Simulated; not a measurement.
# C: relaxation, part 2 of 4

Aim: relax C.

DFT PBE, scalar-relativistic, plane waves, PAW. Earlier steps stand in the parts before.

### 3 Full relaxation

The input, input.yaml:

```yaml
crystal:
  lattice:
    - [1.22804797, -2.12706182, 0.0]
    - [1.22804797, 2.12706182, 0.0]
    - [0.0, 0.0, 7.17326776]
  atoms:
    - { symbol: C, position: [0.08337946, 0.91662054, 0.7531376] }
    - { symbol: C, position: [0.58337946, 0.41662054, 0.2468624] }
    - { symbol: C, position: [0.91662054, 0.08337946, 0.2468624] }
    - { symbol: C, position: [0.41662054, 0.58337946, 0.7531376] }
basis:
  ecutwfc: 420
kpoints:
  mp_grid: { grid: [21, 21, 6] }
hamiltonian:
  xc: pbe
  pseudopotentials: { kind: paw, paw: { folder: soft_1 } }
scf:
  occupations: { method: gaussian, width: 0.1 }
output:
  forces: true
  stress: true
  eigenvalues: true
relax:
  adjacent_minimum: "off"
  f_tol: 0.005
  max_steps: 80
  cell: { stress_tol: 0.05 }
```

On the command line:

```console
$ dft run input.yaml --threads 4 --pin off --max-ram 12288MiB --backend cpu --events-out ev --progress --plain --runs-dir out
```

What it wrote:

```text
Warning: RAYON_NUM_THREADS=4 ignored (pool sized by the plan → 4); use --threads N
Engine: dft, aarch64-unknown-linux-gnu
Pseudopotentials: kind: paw
Pseudopotential: C, paw, valence charge 4, recommended cutoff 420 eV (normal), <dir>
Functional definition: PBE
  parameter kappa = 0.804
  parameter beta = 0.06672455060314922
  exchange = pbe_x(kappa = kappa, mu = beta*pi^2/3)
  correlation = pbe_c(beta = beta)
Crystal: 4 atoms, lattice volume = 37.475 Å³
Basis set: ecut = 420 eV, 713 PW (Γ), exchange–correlation on 36×36×96 points (8 copies of the dense FFT grid, shifted against one another)
Bands: 12, of which v1, the nominal top of the filled ones, is band 8 counted from 1 (7 counted from 0)
Symmetry: 8 space group operations
Space group: Cmme (ITA 67), of the structure as read, at distance tolerance 3.3e-5 Å
k-points: 484 of 2646
Non-local potential: C, projectors of the file, l = 0: 2, l = 1: 2, l = 2: 1
PAW form: soft (Blöchl's): semilocal exchange-correlation on the pseudo side does not see the compensation charge
PAW one-centre angular grid: C, 110 points (default); XC on 64 Gauss nodes
Initial density: superposition of atomic densities (chi_scale 0.1, normalization cell)
Initial wavefunctions: pseudopotential atomic-orbital guess
Functional: x = pbe(κ = 0.804, μ = 0.2195149727645171), c = pbe(β = 0.06672455060314922)
SCF iter   1: F=—  HF=-1006.013071 eV  |F-HF|=—  |Δ(HF+E_count)|=         —  Δρ=1.26e-1  dr2=5.29e0  ethr=3.10e-3  ⟨swp⟩=5.5  Hψ=33239  notcnv=0
preconditioner: auto → none  [metal: Δε(μ)=0.020 eV  Ē_g=16.440 eV  σ=0.100 eV  W_gap=0.11  n_scr=4 (ndim 8)  ℏωp=24.3 eV  f_vac=0.000  D(μ)=0.08/eV (n_scr^D=0)  sad-step TF]
SCF iter   2: F=—  HF=-1004.720359 eV  |F-HF|=—  |Δ(HF+E_count)|=    1.29e0  Δρ=7.44e-2  dr2=2.24e0  ethr=3.10e-3  ⟨swp⟩=2.9  Hψ=15405  notcnv=0
SCF iter   3: F=—  HF=-1003.733705 eV  |F-HF|=—  |Δ(HF+E_count)|=   9.87e-1  Δρ=7.75e-3  dr2=1.16e-2  ethr=3.10e-3  ⟨swp⟩=3.5  Hψ=17531  notcnv=0
SCF iter   4: F=—  HF=-1003.744544 eV  |F-HF|=—  |Δ(HF+E_count)|=   1.08e-2  Δρ=1.15e-3  dr2=1.49e-3  ethr=7.28e-5  ⟨swp⟩=2.4  Hψ=12706  notcnv=0
SCF iter   5: F=—  HF=-1003.744741 eV  |F-HF|=—  |Δ(HF+E_count)|=   1.96e-4  Δρ=8.07e-4  dr2=1.21e-3  ethr=9.31e-6  ⟨swp⟩=2.5  Hψ=9927  notcnv=0
SCF iter   6: F=—  HF=-1003.744491 eV  |F-HF|=—  |Δ(HF+E_count)|=   2.50e-4  Δρ=3.51e-4  dr2=2.26e-4  ethr=7.56e-6  ⟨swp⟩=1.6  Hψ=6487  notcnv=0
SCF iter   7: F=—  HF=-1003.744438 eV  |F-HF|=—  |Δ(HF+E_count)|=   5.22e-5  Δρ=6.62e-5  dr2=8.79e-6  ethr=1.41e-6  ⟨swp⟩=2.3  Hψ=7874  notcnv=0
SCF iter   8: F=—  HF=-1003.744449 eV  |F-HF|=—  |Δ(HF+E_count)|=   1.03e-5  Δρ=8.93e-6  dr2=1.32e-7  ethr=5.50e-8  ⟨swp⟩=2.5  Hψ=8510  notcnv=0
SCF iter   9: F=-1003.744449 eV  HF=-1003.744449 eV  |F-HF|=2.99e-10  |Δ(HF+E_count)|=   1.52e-8  Δρ=7.47e-7  dr2=1.34e-10  ethr=6.25e-10  ⟨swp⟩=6.8  Hψ=32208  notcnv=0
SCF 1 converged in 9 iterations: F = -1003.744449 eV  dr2 = 1.34e-10
relax step   1: F+E_penalty+E_count = -1003.74444861 eV  Δ(F+E_penalty+E_count) = +0.000e0 eV  max|allowed force component| = 2.499e-2 eV/Å  Δτ_max = 0.0000 Å  P = +3.742 GPa  Ω = 37.475 Å³  (9 SCF iters, dr2 threshold 1.00e-7 eV, accepted)
Crystal: 4 atoms, lattice volume = 38.988 Å³
Basis set: ecut = 420 eV, 727 PW (Γ), exchange–correlation on 36×36×96 points (8 copies of the dense FFT grid, shifted against one another)
Initial density: handed on by an earlier stage of this run
Initial wavefunctions: those handed on with the density
iter 1 solved again at ethr=2.16e-3 eV; its pass at ethr=3.10e-3 eV (dr2=3.46e-1 eV) is discarded
SCF iter   1: F=—  HF=-1003.854664 eV  |F-HF|=—  |Δ(HF+E_count)|=         —  Δρ=2.97e-2  dr2=3.52e-1  ethr=2.16e-3  ⟨swp⟩=1.0  Hψ=48939  notcnv=0
preconditioner: auto → none  [metal: Δε(μ)=0.066 eV  Ē_g=15.538 eV  σ=0.100 eV  W_gap=0.36  n_scr=4 (ndim 8)  ℏωp=23.8 eV  f_vac=0.127  D(μ)=0.06/eV (n_scr^D=0)]
SCF iter   2: F=—  HF=-1003.779708 eV  |F-HF|=—  |Δ(HF+E_count)|=   7.50e-2  Δρ=9.53e-3  dr2=1.02e-1  ethr=2.16e-3  ⟨swp⟩=2.7  Hψ=12344  notcnv=0
SCF iter   3: F=—  HF=-1003.754472 eV  |F-HF|=—  |Δ(HF+E_count)|=   2.52e-2  Δρ=7.02e-3  dr2=8.89e-3  ethr=6.37e-4  ⟨swp⟩=2.3  Hψ=9990  notcnv=0
SCF iter   4: F=—  HF=-1003.753060 eV  |F-HF|=—  |Δ(HF+E_count)|=   1.41e-3  Δρ=1.35e-3  dr2=2.70e-4  ethr=5.56e-5  ⟨swp⟩=1.9  Hψ=9074  notcnv=0
SCF iter   5: F=—  HF=-1003.753137 eV  |F-HF|=—  |Δ(HF+E_count)|=   7.72e-5  Δρ=1.69e-4  dr2=3.26e-6  ethr=1.69e-6  ⟨swp⟩=2.5  Hψ=9604  notcnv=0
SCF iter   6: F=-1003.753141 eV  HF=-1003.753141 eV  |F-HF|=1.20e-8  |Δ(HF+E_count)|=   3.19e-6  Δρ=7.87e-6  dr2=9.60e-9  ethr=2.50e-9  ⟨swp⟩=7.4  Hψ=33221  notcnv=0
SCF 2 converged in 6 iterations: F = -1003.753141 eV  dr2 = 9.60e-9
relax step   2: F+E_penalty+E_count = -1003.75314054 eV  Δ(F+E_penalty+E_count) = -8.692e-3 eV  max|allowed force component| = 1.705e-2 eV/Å  Δτ_max = 0.0860 Å  P = +1.220 GPa  Ω = 38.988 Å³  energy of the carried Pulay correction = -2.952e-3 eV  (6 SCF iters, dr2 threshold 4.00e-7 eV, accepted)
Crystal: 4 atoms, lattice volume = 41.085 Å³
Basis set: ecut = 420 eV, 775 PW (Γ), exchange–correlation on 36×36×96 points (8 copies of the dense FFT grid, shifted against one another)
SCF iter   1: F=—  HF=-1003.970892 eV  |F-HF|=—  |Δ(HF+E_count)|=         —  Δρ=4.19e-2  dr2=7.48e-1  ethr=3.10e-3  ⟨swp⟩=8.0  Hψ=40812  notcnv=0
preconditioner: auto → none  [metal: Δε(μ)=0.050 eV  Ē_g=15.358 eV  σ=0.100 eV  W_gap=0.28  n_scr=4 (ndim 8)  ℏωp=23.2 eV  f_vac=0.178  D(μ)=0.08/eV (n_scr^D=0)]
SCF iter   2: F=—  HF=-1003.806977 eV  |F-HF|=—  |Δ(HF+E_count)|=   1.64e-1  Δρ=1.35e-2  dr2=2.21e-1  ethr=3.10e-3  ⟨swp⟩=2.4  Hψ=14192  notcnv=0
SCF iter   3: F=—  HF=-1003.752931 eV  |F-HF|=—  |Δ(HF+E_count)|=   5.40e-2  Δρ=1.01e-2  dr2=1.97e-2  ethr=1.38e-3  ⟨swp⟩=2.5  Hψ=10583  notcnv=0
SCF iter   4: F=—  HF=-1003.749806 eV  |F-HF|=—  |Δ(HF+E_count)|=   3.12e-3  Δρ=1.92e-3  dr2=5.90e-4  ethr=1.23e-4  ⟨swp⟩=2.0  Hψ=8869  notcnv=0
SCF iter   5: F=—  HF=-1003.749906 eV  |F-HF|=—  |Δ(HF+E_count)|=   1.00e-4  Δρ=2.86e-4  dr2=9.46e-6  ethr=3.69e-6  ⟨swp⟩=2.5  Hψ=9642  notcnv=0
SCF iter   6: F=—  HF=-1003.750072 eV  |F-HF|=—  |Δ(HF+E_count)|=   1.66e-4  Δρ=1.44e-5  dr2=6.01e-8  ethr=2.50e-9  ⟨swp⟩=5.8  Hψ=35290  notcnv=0
SCF iter   7: F=-1003.750072 eV  HF=-1003.750072 eV  |F-HF|=8.25e-10  |Δ(HF+E_count)|=   5.59e-8  Δρ=2.03e-6  dr2=1.68e-9  ethr=3.75e-10  ⟨swp⟩=2.1  Hψ=20773  notcnv=0
SCF 3 converged in 7 iterations: F = -1003.750072 eV  dr2 = 1.68e-9
relax step   3: F+E_penalty+E_count = -1003.75007222 eV  Δ(F+E_penalty+E_count) = +3.068e-3 eV  max|allowed force component| = 9.310e-3 eV/Å  Δτ_max = 0.1228 Å  P = -1.825 GPa  Ω = 41.085 Å³  energy of the carried Pulay correction = -6.859e-3 eV  (7 SCF iters, dr2 threshold 4.00e-7 eV, accepted)
[... from here on, the SCF cycles and remarks between the steps are left out ...]
relax step   4: F+E_penalty+E_count = -1003.75544069 eV  Δ(F+E_penalty+E_count) = -5.368e-3 eV  max|allowed force component| = 3.642e-3 eV/Å  Δτ_max = 0.0397 Å  P = +0.149 GPa  Ω = 40.223 Å³  energy of the carried Pulay correction = -5.278e-3 eV  (6 SCF iters, dr2 threshold 4.00e-7 eV, accepted)
relax step   5: F+E_penalty+E_count = -1003.75586353 eV  Δ(F+E_penalty+E_count) = -4.228e-4 eV  max|allowed force component| = 2.269e-3 eV/Å  Δτ_max = 0.0171 Å  P = +0.108 GPa  Ω = 40.102 Å³  energy of the carried Pulay correction = -5.054e-3 eV  (6 SCF iters, dr2 threshold 2.33e-7 eV, accepted)
relax step   6: F+E_penalty+E_count = -1003.75587099 eV  Δ(F+E_penalty+E_count) = -7.461e-6 eV  max|allowed force component| = 7.690e-4 eV/Å  Δτ_max = 0.0025 Å  P = +0.007 GPa  Ω = 40.102 Å³  energy of the carried Pulay correction = -5.055e-3 eV  (5 SCF iters, dr2 threshold 7.27e-8 eV, accepted)
relax step   7: F+E_penalty+E_count = -1003.76598190 eV  Δ(F+E_penalty+E_count) = -1.011e-2 eV  max|allowed force component| = 9.013e-4 eV/Å  Δτ_max = 0.0000 Å  P = +0.351 GPa  Ω = 40.102 Å³  stress off target by 7.18e-1 GPa  SCF on the basis re-selected at this cell (its energy is not comparable with the rows above)  (6 SCF iters)
relax step   8: F+E_penalty+E_count = -1003.76704997 eV  Δ(F+E_penalty+E_count) = -1.068e-3 eV  max|allowed force component| = 1.578e-3 eV/Å  Δτ_max = 0.0090 Å  P = +0.090 GPa  Ω = 41.016 Å³  energy of the carried Pulay correction = -1.998e-3 eV  (5 SCF iters, dr2 threshold 4.00e-7 eV, accepted)
relax step   9: F+E_penalty+E_count = -1003.76569923 eV  Δ(F+E_penalty+E_count) = +1.351e-3 eV  max|allowed force component| = 1.511e-3 eV/Å  Δτ_max = 0.0051 Å  P = -0.043 GPa  Ω = 42.069 Å³  energy of the carried Pulay correction = -4.685e-3 eV  (5 SCF iters, dr2 threshold 3.82e-7 eV, accepted)
relax step  10: F+E_penalty+E_count = -1003.76566287 eV  Δ(F+E_penalty+E_count) = +3.637e-5 eV  max|allowed force component| = 6.558e-4 eV/Å  Δτ_max = 0.0010 Å  P = -0.004 GPa  Ω = 42.083 Å³  energy of the carried Pulay correction = -4.725e-3 eV  (5 SCF iters, dr2 threshold 1.60e-8 eV, accepted)
relax step  11: F+E_penalty+E_count = -1003.77201302 eV  Δ(F+E_penalty+E_count) = -6.350e-3 eV  max|allowed force component| = 6.754e-4 eV/Å  Δτ_max = 0.0000 Å  P = +0.082 GPa  Ω = 42.083 Å³  stress off target by 3.12e-1 GPa  SCF on the basis re-selected at this cell (its energy is not comparable with the rows above)  (6 SCF iters)
relax step  12: F+E_penalty+E_count = -1003.77109008 eV  Δ(F+E_penalty+E_count) = +9.229e-4 eV  max|allowed force component| = 6.724e-3 eV/Å  Δτ_max = 0.0276 Å  P = +0.200 GPa  Ω = 43.031 Å³  energy of the carried Pulay correction = -1.992e-3 eV  (6 SCF iters, dr2 threshold 2.43e-7 eV, accepted)
relax step  13: F+E_penalty+E_count = -1003.77025505 eV  Δ(F+E_penalty+E_count) = +8.350e-4 eV  max|allowed force component| = 1.405e-3 eV/Å  Δτ_max = 0.0200 Å  P = -0.227 GPa  Ω = 43.469 Å³  energy of the carried Pulay correction = -3.008e-3 eV  (6 SCF iters, dr2 threshold 2.72e-7 eV, accepted)
relax step  14: F+E_penalty+E_count = -1003.77047529 eV  Δ(F+E_penalty+E_count) = -2.202e-4 eV  max|allowed force component| = 4.502e-4 eV/Å  Δτ_max = 0.0009 Å  P = -0.062 GPa  Ω = 43.388 Å³  energy of the carried Pulay correction = -2.818e-3 eV  (4 SCF iters, dr2 threshold 2.99e-7 eV, accepted)
relax step  15: F+E_penalty+E_count = -1003.77047446 eV  Δ(F+E_penalty+E_count) = +8.304e-7 eV  max|allowed force component| = 1.306e-4 eV/Å  Δτ_max = 0.0019 Å  P = -0.002 GPa  Ω = 43.390 Å³  energy of the carried Pulay correction = -2.824e-3 eV  (5 SCF iters, dr2 threshold 2.67e-8 eV, accepted)
relax step  16: F+E_penalty+E_count = -1003.77390894 eV  Δ(F+E_penalty+E_count) = -3.434e-3 eV  max|allowed force component| = 1.488e-4 eV/Å  Δτ_max = 0.0000 Å  P = +0.034 GPa  Ω = 43.390 Å³  stress off target by 1.59e-1 GPa  SCF on the basis re-selected at this cell (its energy is not comparable with the rows above)  (6 SCF iters)
relax step  17: F+E_penalty+E_count = -1003.77312892 eV  Δ(F+E_penalty+E_count) = +7.800e-4 eV  max|allowed force component| = 2.509e-4 eV/Å  Δτ_max = 0.0028 Å  P = +0.027 GPa  Ω = 43.981 Å³  energy of the carried Pulay correction = -1.167e-3 eV  (6 SCF iters, dr2 threshold 6.29e-8 eV, accepted)
relax step  18: F+E_penalty+E_count = -1003.77258308 eV  Δ(F+E_penalty+E_count) = +5.458e-4 eV  max|allowed force component| = 3.118e-4 eV/Å  Δτ_max = 0.0026 Å  P = +0.001 GPa  Ω = 44.260 Å³  energy of the carried Pulay correction = -1.758e-3 eV  (6 SCF iters, dr2 threshold 6.47e-9 eV, accepted)
relax step  19: F+E_penalty+E_count = -1003.77456492 eV  Δ(F+E_penalty+E_count) = -1.982e-3 eV  max|allowed force component| = 3.064e-4 eV/Å  Δτ_max = 0.0000 Å  P = +0.021 GPa  Ω = 44.260 Å³  stress off target by 8.92e-2 GPa  SCF on the basis re-selected at this cell (its energy is not comparable with the rows above)  (5 SCF iters)
relax step  20: F+E_penalty+E_count = -1003.77381834 eV  Δ(F+E_penalty+E_count) = +7.466e-4 eV  max|allowed force component| = 1.472e-4 eV/Å  Δτ_max = 0.0031 Å  P = +0.004 GPa  Ω = 44.729 Å³  energy of the carried Pulay correction = -9.030e-4 eV  (6 SCF iters, dr2 threshold 1.99e-8 eV, accepted)
relax step  21: F+E_penalty+E_count = -1003.77360659 eV  Δ(F+E_penalty+E_count) = +2.117e-4 eV  max|allowed force component| = 5.177e-5 eV/Å  Δτ_max = 0.0001 Å  P = -0.000 GPa  Ω = 44.837 Å³  energy of the carried Pulay correction = -1.120e-3 eV  (6 SCF iters, accepted)
relax step  22: F+E_penalty+E_count = -1003.77482930 eV  Δ(F+E_penalty+E_count) = -1.223e-3 eV  max|allowed force component| = 5.614e-5 eV/Å  Δτ_max = 0.0000 Å  P = +0.011 GPa  Ω = 44.837 Å³  stress off target by 5.39e-2 GPa  SCF on the basis re-selected at this cell (its energy is not comparable with the rows above)  (5 SCF iters)
relax step  23: F+E_penalty+E_count = -1003.77425843 eV  Δ(F+E_penalty+E_count) = +5.709e-4 eV  max|allowed force component| = 1.122e-4 eV/Å  Δτ_max = 0.0010 Å  P = +0.002 GPa  Ω = 45.174 Å³  energy of the carried Pulay correction = -6.356e-4 eV  (6 SCF iters, dr2 threshold 7.27e-9 eV, accepted)
relax step  24: F+E_penalty+E_count = -1003.77416005 eV  Δ(F+E_penalty+E_count) = +9.838e-5 eV  max|allowed force component| = 7.343e-5 eV/Å  Δτ_max = 0.0001 Å  P = +0.000 GPa  Ω = 45.225 Å³  energy of the carried Pulay correction = -7.351e-4 eV  (6 SCF iters, accepted)
iter 1 solved again at ethr=5.73e-8 eV; its pass at ethr=3.10e-3 eV (dr2=9.16e-6 eV) is discarded
SCF iter   1: F=—  HF=-1003.774885 eV  |F-HF|=—  |Δ(HF+E_count)|=         —  Δρ=3.96e-5  dr2=8.40e-8  ethr=5.73e-8  ⟨swp⟩=3.5  Hψ=52847  notcnv=0
preconditioner: auto → LDOS  [metal: Δε(μ)=0.021 eV  Ē_g=15.296 eV  σ=0.100 eV  W_gap=0.12  n_scr=6 (ndim 8)  ℏωp=22.1 eV  f_vac=0.251  D(μ)=0.15/eV (n_scr^D=2)  β→1.0]
SCF iter   2: F=—  HF=-1003.774921 eV  |F-HF|=—  |Δ(HF+E_count)|=   3.56e-5  Δρ=3.94e-6  dr2=5.42e-9  ethr=5.25e-10  ⟨swp⟩=2.6  Hψ=10141  notcnv=0
SCF iter   3: F=—  HF=-1003.774921 eV  |F-HF|=—  |Δ(HF+E_count)|=   1.16e-8  Δρ=9.30e-7  dr2=4.21e-10  ethr=3.39e-11  ⟨swp⟩=2.0  Hψ=9676  notcnv=0
SCF iter   4: F=-1003.774921 eV  HF=-1003.774921 eV  |F-HF|=3.64e-12  |Δ(HF+E_count)|=  1.39e-10  Δρ=1.75e-7  dr2=1.33e-11  ethr=1.00e-12  ⟨swp⟩=6.2  Hψ=26541  notcnv=0
SCF 25 converged in 4 iterations: F = -1003.774921 eV  dr2 = 1.33e-11
relax step  25: F+E_penalty+E_count = -1003.77492054 eV  Δ(F+E_penalty+E_count) = -7.605e-4 eV  max|allowed force component| = 7.922e-5 eV/Å  Δτ_max = 0.0000 Å  P = +0.007 GPa  Ω = 45.225 Å³  stress off target by 3.43e-2 GPa  SCF on the basis re-selected at this cell (its energy is not comparable with the rows above)  (4 SCF iters)
basis re-selected at this cell: Δ(F+E_penalty+E_count) = -7.605e-4 eV, ΔP = +0.007 GPa vs the last step (what re-selecting the basis moved, of the pressure what is left beyond the Pulay correction that the steps carried, after the strain that the cell walked since its last selection, with what the two solves' SCF thresholds leave and, on support functions, any second-order correction that the steps lacked; it is no measure of the basis error at this ecutwfc). This SCF's stress stands 3.43e-2 GPa from its target on what of the cell is left free (relax.cell.stress_tol is 5.00e-2 GPa) and its largest allowed force component is 7.92e-5 eV/Å (relax.f_tol is 5.00e-3 eV/Å): within both
SCF converged after 4 iterations
Free energy (F): -1003.774921 eV
Harris-Foulkes:  -1003.774921 eV  (|F-HF|=3.64e-12)
Internal energy: -1003.774179 eV  (E = F + TS)
E sigma→0 (E₀):  -1003.774550 eV
Entropy (-TS):   -0.000741 eV (-0.185 meV/atom)
Fermi energy:    4.559106 eV
--- Per-component energies (eV) ---
  E_band       = -73.395465
  E_kinetic    = 353.707079
  E_local      = -889.734069  (includes V_loc(G=0)·N_el)
  E_nonlocal   = 93.706992
  E_hartree    = 315.683978
  E_xc         = -187.695275
  E_vxc        = -231.102486  (∫ρ·V_xc dr)
  E_paw        = -400.373298  (= ΣΔE_a)
  E_vpaw       = -31.340897  (= ΣTr[D̂ρ^β])
  E_aug_tail   = 0.000066  (compensation charges beyond the density's cutoff)
  E_ewald      = -289.069653
  E_smearing   = -0.000741  (= −TS)
  E_closure    = -0.000000  (closes the sum)
  Σ components = -1003.774921   (vs F -1003.774921, Δ=0.00e0)
--- Forces (eV/Å), atoms counted from 1 ---
  atom   1  C      0.00000000     0.00007922     0.00000873
  atom   2  C      0.00000000     0.00007922    -0.00000873
  atom   3  C     -0.00000000    -0.00007922    -0.00000873
  atom   4  C     -0.00000000    -0.00007922     0.00000873
  max |Σ_I F_I| component: 3.33e-16 eV/Å
--- Stress (GPa, compression-positive) ---
       -0.006629      -0.000000      -0.000000
       -0.000000      -0.006308       0.000000
       -0.000000       0.000000       0.034254
  P = ⅓ Tr σ = 0.0071 GPa (0.071 kbar)
--- Band table (eV; the first three rows and the last of 484) ---
  k-point 0: bands = ["-14.9769", "-14.9435", "-3.2834", "-2.8225", "1.5161", "1.5171", "1.5178", "1.5180", "7.6263", "10.8665", "12.8810", "12.8846"]
  k-point 1: bands = ["-14.9747", "-14.9457", "-3.2548", "-2.8559", "1.5162", "1.5170", "1.5177", "1.5178", "7.7740", "10.4770", "12.8817", "12.8848"]
  k-point 2: bands = ["-14.9686", "-14.9519", "-3.1751", "-2.9452", "1.5165", "1.5171", "1.5175", "1.5176", "8.2013", "9.6765", "12.8831", "12.8852"]
  k-point 483: bands = ["-9.9305", "-9.9305", "-8.4556", "-8.4555", "-1.8583", "-1.8583", "2.1118", "2.1121", "6.3452", "6.3456", "11.9325", "11.9325"]
--- Relaxed structure (19 steps of the walk, 19 accepted, 6 SCFs on fresh bases) ---
  F+E_penalty+E_count = -1003.77492054 eV   max|allowed force component| = 7.922e-5 eV/Å   (the final SCF, on the basis selected at the relaxed cell)
  cell:  # Å, volume = 45.2252 Å³
    - [1.2332640357722309, -2.136011815372823, -2.698284523314837e-32]
    - [1.2332640357722309, 2.136011815372823, -1.8107652821600602e-32]
    - [-1.3169119768931888e-31, 1.4965275336838177e-32, 8.584028744449618]
  atoms:
    - { symbol: C, position: [0.08333203133144668, 0.9166679686685533, 0.7499659956567275] }
    - { symbol: C, position: [0.5833320313314466, 0.4166679686685534, 0.25003400434327255] }
    - { symbol: C, position: [0.9166679686685533, 0.08333203133144668, 0.25003400434327255] }
    - { symbol: C, position: [0.4166679686685534, 0.5833320313314466, 0.7499659956567275] }
```

Wall time 1.9 min (4 threads of Arm Neoverse V1, shared host); peak memory 0.55 GiB.

The steps of the relaxation:

| step | energy from step 1 (eV/cell) | largest force component (eV/Å) | pressure (GPa) | volume (Å³) |
| --- | --- | --- | --- | --- |
| 1 | 0.0000 | 0.0250 | 3.74 | 37.48 |
| 2 | -0.0087 | 0.0171 | 1.22 | 38.99 |
| 3 | -0.0056 | 0.0093 | -1.83 | 41.08 |
| 4 | -0.0110 | 0.0036 | 0.15 | 40.22 |
| 5 | -0.0114 | 0.0023 | 0.11 | 40.10 |
| 6 | -0.0114 | 0.0008 | 0.01 | 40.10 |
| 7 | -0.0215 | 0.0009 | 0.35 | 40.10 |
| 8 | -0.0226 | 0.0016 | 0.09 | 41.02 |
| 9 | -0.0213 | 0.0015 | -0.04 | 42.07 |
| 10 | -0.0212 | 0.0007 | 0.00 | 42.08 |
| 11 | -0.0276 | 0.0007 | 0.08 | 42.08 |
| 12 | -0.0266 | 0.0067 | 0.20 | 43.03 |
| 13 | -0.0258 | 0.0014 | -0.23 | 43.47 |
| 14 | -0.0260 | 0.0004 | -0.06 | 43.39 |
| 15 | -0.0260 | 0.0001 | 0.00 | 43.39 |
| 16 | -0.0295 | 0.0001 | 0.03 | 43.39 |
| 17 | -0.0287 | 0.0003 | 0.03 | 43.98 |
| 18 | -0.0281 | 0.0003 | 0.00 | 44.26 |
| 19 | -0.0301 | 0.0003 | 0.02 | 44.26 |
| 20 | -0.0294 | 0.0001 | 0.00 | 44.73 |
| 21 | -0.0292 | 0.0001 | 0.00 | 44.84 |
| 22 | -0.0304 | 0.0001 | 0.01 | 44.84 |
| 23 | -0.0298 | 0.0001 | 0.00 | 45.17 |
| 24 | -0.0297 | 0.0001 | 0.00 | 45.23 |
| 25 | -0.0305 | 0.0001 | 0.01 | 45.23 |

Step 1 is the start. Steps 7, 11, 16, 19, 22, 25 each repeat the geometry before them on a plane-wave basis chosen anew, so the energy can jump there without any move. The walk judges its steps with a correction for the finite basis (Pulay term) that this column leaves out, so accepted steps can climb here and lower ones be refused.

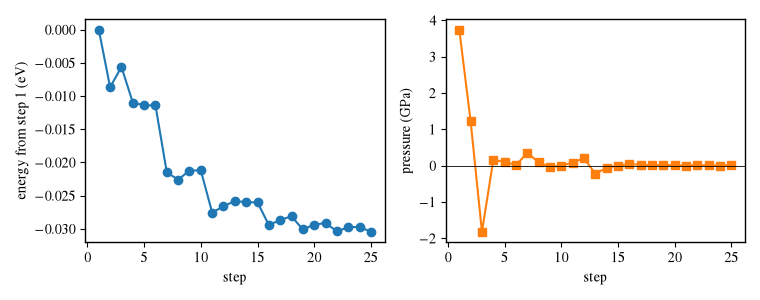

Energy and pressure along the relaxation.

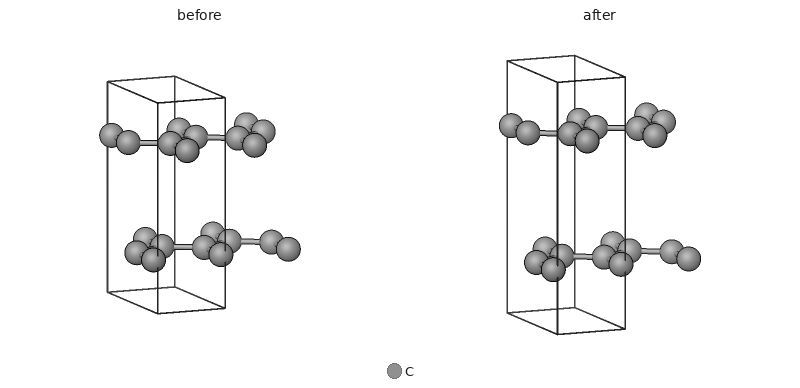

Before and after, at one scale.

Lengths and angles in the start's conventional setting:

|  | before | after | change |
| --- | --- | --- | --- |
| a (Å) | 2.456 | 2.467 | +0.4 % |
| b (Å) | 4.254 | 4.272 | +0.4 % |
| c (Å) | 7.173 | 8.584 | +19.7 % |
| volume (Å³/atom) | 9.37 | 11.31 | +20.7 % |
| shortest distance (Å) | 1.418 | 1.424 | +0.4 % |
| space group (0.01 Å) | Cmme | Fmmm | changed |

The end holds layers, chains or molecules that no bond joins, and this functional has no dispersion term, so the space between them comes out too large.

The run keeps the 8 symmetry operations of the start, so it could not have lowered the symmetry.

(Part 2 of 4 ends here.)
